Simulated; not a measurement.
# NaNdS2: spectral function in the small cell's zone, part 2 of 2

Wanted: the spectral function A(k,E) of NaNdS2 along the parent's path. Spin–orbit coupling is left out of the bands unless a step names it.

DFT, LDA+U, plane-wave PAW, default files, scalar-relativistic.

So far: Set-up; Unfolding onto the small cell.

In doubt: a part-filled 4f shell, where there is one, can sit in one of many states, so energies may not be the lowest and differences between runs may mislead; derivatives with an open 4f shell can jump between states, which bears on forces and vibrations.

## (2) Unfolding onto the small cell (continued)

The DOS has structure finer than the step of the table below, so its rows give means over 2 eV, whole bins alone (the curve runs from -23.7 to 4.74 eV). Peaks (eV: height): total -22.2: 60, -3.8: 17.8, 2.4: 16.8, 4.0: 14.0; S 3p -1.9: 4.15, -1.5: 6.40, -1.3: 4.70, -0.5: 5.82; S 3s -10.6: 5.67, -10.3: 7.39; Nd 4f -3.8: 17.5, 2.4: 15.4, 2.6: 8.59, 4.0: 11.7; Nd 5d -10.6: 1.26, -1.5: 2.10, 3.1: 2.16, 3.7: 1.90.

* holds the states left over by the projection beside any projected weight of its own, shared among the starred shells. The DOS by E, zero at the valence-band maximum; means over each step; 7 of 11 lines; values in states/eV/cell:

```
E (eV)   total     S 3p     S 3s    Nd 4f    Nd 5d    Nd 6s    Na 3s
   -22    3.00  0.00289   5.0e-4   5.4e-5  0.00148   6.7e-4   3.7e-4
   -20       0        0        0        0        0        0        0
   -18    2.62   0.0395   0.0322   5.2e-4   0.0125  0.00682  0.00489
   -16   0.383  0.00535   9.2e-4   6.4e-5  0.00109   3.2e-4   1.5e-4
   -14       0        0        0        0        0        0        0
   -12  0.0163   1.8e-5   0.0102        0   5.5e-5  0.00403  0.00179
   -10    1.98  0.00133     1.57  0.00882    0.206   0.0948   0.0486
    -8       0        0        0        0        0        0        0
    -6       0        0        0        0        0        0        0
    -4    1.50   0.0226  0.00109     1.46  0.00315  0.00175   5.8e-4
    -2    3.87     2.82   0.0383   0.0341    0.723    0.110   0.0927
     0    2.13     1.87   0.0129   0.0661    0.122  0.00852   0.0101
     2    2.40   0.0901  0.00555     1.91    0.341   0.0116   0.0116
```

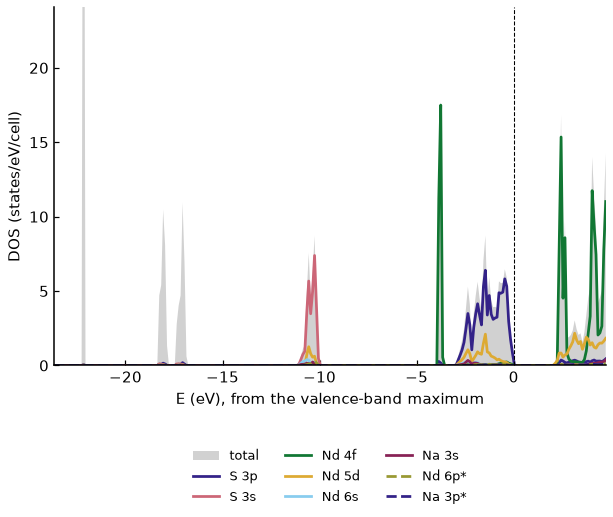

DOS, plotted against E. The peaks of deep states run off the scale.

Simulated valence spectra by photon energy, shown to 13 eV, since a deeper line would dwarf them at some energies; the 100 % can be that line's tail at the edge; this run's widths, added to any smearing of the DOS itself: Gaussian 0.45 eV, Lorentzian 0.2 eV plus 0.05 an eV of depth. Table of intensity by binding energy, zero at the valence-band maximum; values in % of the maximum within 13 eV:

```
binding energy (eV)  21.2 eV  40.8 eV  60 eV  1486.7 eV  9251.7 eV
                  0     27.5     8.55   13.0       11.8       2.97
                  2     72.4     28.2   28.9       31.8       13.3
                  4     15.0     76.8   76.8       76.9       5.80
                  6    0.713     2.07   1.95       2.47       1.92
                  8    0.291     2.02   1.65       3.22       4.34
                 10        -     24.1   18.8       49.5       67.4
                 12        -     4.28   3.02       7.25       11.2
```

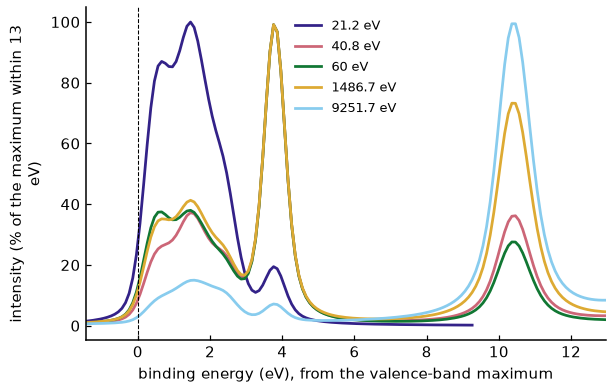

Intensity, plotted against binding energy.

Maxima picked by a test of local sharpness, so broad peaks and shoulders can be missing; peaks within 0.45 eV of a curve's cut are left out. Valence peaks, by row:

```
photon energy (eV)  binding energy (eV)  height (% of the maximum within 13 eV)  main shell  its share (%)
              21.2                3.785                                   19.53       Nd 4f          81.45
              21.2                1.435                                     100        S 3p          72.72
              21.2               0.6847                                   87.04        S 3p          87.02
              40.8                22.18                                   36.06       Na 2p          93.93
              40.8                17.83                                   86.23       Nd 5p          98.14
              40.8                17.28                                   86.98       Nd 5p          98.25
              40.8                10.43                                   36.38        S 3s          77.76
              40.8                3.785                                     100       Nd 4f          98.34
              40.8                1.485                                    37.3       Nd 5d          56.83
                60                22.18                                   144.5       Na 2p          99.67
                60                17.93                                   19.05       Nd 5p          77.42
                60                10.38                                   27.73        S 3s           89.1
                60                3.785                                     100       Nd 4f          98.32
                60                1.435                                   38.05        S 3p          76.17
                60               0.6347                                    37.6        S 3p          80.96
              1487                22.18                                   26.33       Na 2p          90.28
              1487                17.83                                   99.09       Nd 5p          98.05
              1487                17.28                                   100.1       Nd 5p          98.02
              1487                10.38                                   73.69        S 3s          91.45
              1487                3.785                                     100       Nd 4f          97.93
              1487                1.485                                   41.31        S 3p          55.36
              9252                17.83                                   237.2       Nd 5p          99.33
              9252                17.28                                   239.7       Nd 5p          99.26
              9252                10.38                                     100        S 3s          93.17
              9252                3.785                                   7.193       Nd 4f          75.39
              9252                1.535                                   15.01       Nd 5d          44.64
```

The intensity has structure finer than the step of the table below, so its rows give means over 2 eV, whole bins alone (the curve runs from -23.7 to 1.44 eV). Peaks (eV: height): S K-beta -0.7: 99.9; S K-beta, E along x -1.5: 103; S K-beta, E along y -1.5: 103; S K-beta, E along z -0.8: 108; S L2,3 -10.4: 99.5.

Shapes are the site's partial DOS without matrix elements, which overweights lines from ligand s bands. Table of intensity by emission energy less the core level's binding energy, zero at the valence-band maximum; means over each step; values in % of the unpolarised maximum:

```
emission energy less the core level's binding energy (eV)  S K-beta  S K-beta, E along x  S K-beta, E along y  S K-beta, E along z  S L2,3
                                                      -22     0.149                0.149                0.149                0.150   0.120
                                                      -20     0.223                0.225                0.225                0.219   0.220
                                                      -18     0.779                0.811                0.811                0.716   0.996
                                                      -16     0.458                0.497                0.497                0.381   0.642
                                                      -14     0.240                0.245                0.245                0.229   0.997
                                                      -12     0.291                0.293                0.293                0.287    8.10
                                                      -10     0.436                0.438                0.438                0.433    47.3
                                                       -8     0.705                0.709                0.709                0.697    2.35
                                                       -6      1.54                 1.55                 1.55                 1.51   0.617
                                                       -4      7.28                 7.40                 7.40                 7.02   0.349
                                                       -2      70.3                 71.8                 71.8                 67.1    1.57
                                                        0      51.2                 49.1                 49.1                 55.5   0.635
```

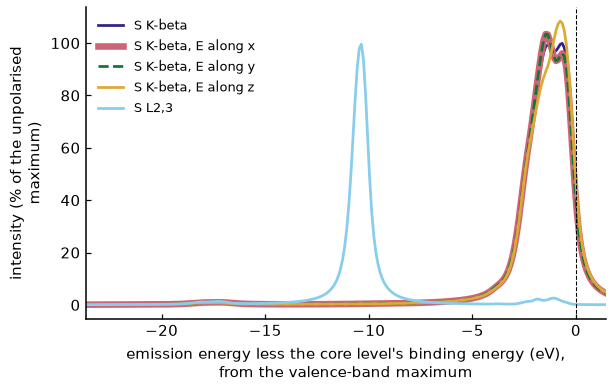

Intensity, plotted against emission energy less the core level's binding energy.

Sums over each group's atoms; left-over states aren't shared out by site. Site centres, by row:

```
group  element  shell  occupied states  centre of occupied part (eV)  centre up to the window's top (eV)
  Nd1       Nd     6s           0.4538                        -6.348                              -4.156
  Nd1       Nd     5p            5.787                        -17.59                              -17.59
  Nd1       Nd     5d             2.14                        -3.583                              0.9476
  Nd1       Nd     4f            3.148                         -3.65                               1.931
   S2        S     3s            3.336                        -10.29                              -9.697
   S2        S     3p             9.52                        -1.455                              -1.101
  Na4       Na     3s           0.3185                        -5.269                              -1.055
  Na4       Na     2p            5.988                        -22.18                              -22.18
```

Shapes are the site's partial DOS without matrix elements, which overweights lines from ligand s bands. Emission peaks, by row:

```
               line  energy (eV)  height (%)
           S K-beta       -1.385       99.27
           S K-beta      -0.6847         100
S K-beta, E along x       -1.435       103.7
S K-beta, E along x      -0.6347        96.1
S K-beta, E along y       -1.435       103.7
S K-beta, E along y      -0.6347        96.1
S K-beta, E along z      -0.7347       108.4
             S L2,3       -10.38         100
```

The spectra weight each projected shell by its atomic cross section (Dirac–Hartree–Slater) and angular factor, for linear light with the analyser at 0° from the polarisation. Broadening, on top of any smearing of the DOS itself: a Gaussian of 0.45 eV and a Lorentzian of 0.2 eV plus 0.05 times the binding energy (full widths), Fermi edge at 77 K. Curves are cut 10 eV under the photon energy, above any shell that the free atom's threshold puts out of reach, or at the lower edge of the window: 9.3 eV at 21.2 eV, 23.7 eV at 40.8 eV, 23.7 eV at 60 eV, 23.7 eV at 1486.7 eV and 23.7 eV at 9251.7 eV. A star in tables and legends marks shells that hold the states left over by the projection (0.3 % of the filled ones), a stand-in for orbitals that the files don't project on. Dipole terms alone, which is rough above 3 keV; no background, satellites or final-state effects.

Share of each shell in the spectrum's area (%), by photon energy:

```
shell  21.2 eV  40.8 eV  60 eV  1486.7 eV  9251.7 eV
Nd 5p      0.0     44.7    7.3       44.2       77.3
Nd 5d     19.9      8.9    2.2        4.9        1.7
Nd 4f      6.5     18.4   17.2       15.7        0.6
 S 3s      0.0      8.5    6.9       17.4       17.3
 S 3p     73.3      5.8   12.5        9.1        1.1
Na 2p      0.0     13.4   53.6        8.1        0.6
```

States with weight above 0.08 nearest the zero at Γ of the zone, within the window kept, -3.9 to 5.0 eV (levels that the program groups as degenerate share a row):

```
E (eV)  weight, total  spin
 -2.92           0.09  down
 -1.62           0.22    up
 -1.55           0.20  down
 -0.09           0.89    up
 -0.05           0.90  down
 -0.03           1.91  down
  0.00           1.88    up
  2.56           0.52    up
  2.61           1.04    up
  2.62           0.51    up
```

States with weight above 0.08 nearest the zero at X of the zone, within the window kept, -3.9 to 5.0 eV (levels that the program groups as degenerate share a row):

```
E (eV)  weight, total  spin
 -1.75           0.93    up
 -1.69           0.93  down
 -1.42           0.08    up
 -1.12           0.12    up
 -1.07           0.11  down
 -0.58           0.95  down
 -0.56           0.93    up
 -0.55           0.93  down
 -0.41           0.92    up
  2.01           0.75    up
```

States with weight above 0.08 nearest the zero at U of the zone, within the window kept, -3.9 to 5.0 eV (levels that the program groups as degenerate share a row):

```
E (eV)  weight, total  spin
 -1.84           0.59    up
 -1.79           0.55  down
 -1.71           0.91  down
 -1.66           0.89    up
 -1.41           0.63    up
 -1.41           0.70  down
 -1.00           0.14    up
 -1.00           0.14  down
 -0.50           0.69    up
 -0.48           0.67  down
```

States with weight above 0.08 nearest the zero at K of the zone, within the window kept, -3.9 to 5.0 eV (levels that the program groups as degenerate share a row):

```
E (eV)  weight, total  spin
 -1.85           0.59    up
 -1.85           0.65  down
 -1.55           0.87    up
 -1.49           0.86  down
 -1.49           0.52    up
 -1.44           0.55  down
 -0.72           0.28  down
 -0.70           0.31    up
 -0.42           0.45  down
 -0.35           0.47    up
```

At this lattice the functional leaves a pressure of -3.8 GPa, which narrows the bands against the functional's own equilibrium.

## (3) Results

| Item | Value |
| --- | --- |
| least gap of the main run, on its meshes and path | 2.01 eV |
| valence top among the solved points | 0.00 eV, weight 0.94 at (0.00, 0.00, 0.00) of the small cell's zone |
| conduction bottom among the solved points | 2.01 eV, weight 0.75 at (0.50, 0.51, 1.00) of the small cell's zone |
| weight of the stored levels near the edges (6 eV each way at most) held by levels of under half a state | 27 %, in 12.9 levels a point |
| strongest listed peak within 13 eV of the zero, at 1486.7 eV | 3.8 eV binding, mostly Nd 4f |
| strongest listed peak within 13 eV of the zero, at 21.2 eV | 1.4 eV binding, mostly S 3p |
| Nd 4f centre of the filled part | -3.65 eV (3.1 states an atom) |

What this shows: In NaNdS2, 24 % of the unfolded weight of the stored levels near the edges (6 eV each way at most) lies in levels of weight 0.8 or more, which follow one band of the small cell, and 27 % in levels under 0.5; close or degenerate levels can share a band's weight without a visible splitting, and the cell has a gap of 2.01 eV. At 21.2 eV the valence spectrum has its highest listed peaks within 8.85 eV at 0.7 eV (S 3p) and 1.4 eV (S 3p). At 1486.7 eV the valence spectrum has its highest listed peaks within 13 eV at 1.5 eV (S 3p), 3.8 eV (Nd 4f) and 10.4 eV (S 3s), and the deeper Nd 5p line at 17.3 eV is higher still (without the spin–orbit splitting that a measurement shows). The shell named is the one with most of the intensity, cross sections included, not always the one with most states there. The S 3p share drops to 6 % at 40.8 eV: its radial node makes the dipole matrix element pass through a Cooper minimum near there. The state is magnetic, reached from one typed start; no other magnetic start was tried. The structure comes from a computed Materials Project entry, not from a measurement. Band theory can't give the multiplets or the screened and unscreened peaks that open f shells show in photoemission, so the f part is a rough guide. Spin–orbit coupling is left out, which matters for the heavy atoms here. Semilocal Kohn–Sham gaps are too small. The cell isn't relaxed at this level (forces up to 0.36 eV/Å). The small cell is a construct: the lattice that results if the sites told apart by the superstructure are taken as alike. No such crystal need exist. Point labels of the unfolded spectra are those of the small cell's ideal zone; band tables of other cells use their own zones, and a strained cell shifts the points a little. In an ordered cell, fractional weights come from the new period, which folds the small cell's bands onto each other and mixes them.

Measured cost: 19 s on 4 threads of Intel Xeon Platinum 8559C (Emerald Rapids), shared host (SCF, states at listed k-points, bands and DOS, LDA+U, spin-polarised, NaNdS2, 4 atoms, k-mesh 8×8×8, cutoff 420 eV, dense mesh 10×10×10).

[Logs are printed without paths, hosts, clocks, repeated set-up lines and the standing remarks that a program may print on its own settings, such as how far it seeks lower states.]

[Hosts, paths, dates, database ids (printed as entryN), source tags and the programs' standing remarks are cut or masked in the printed files.]

[Maps of the electrostatic potential energy from the program leave out the sawtooth potential of an applied field or a dipole correction, so their vacuum need not be flat; work functions include it.]
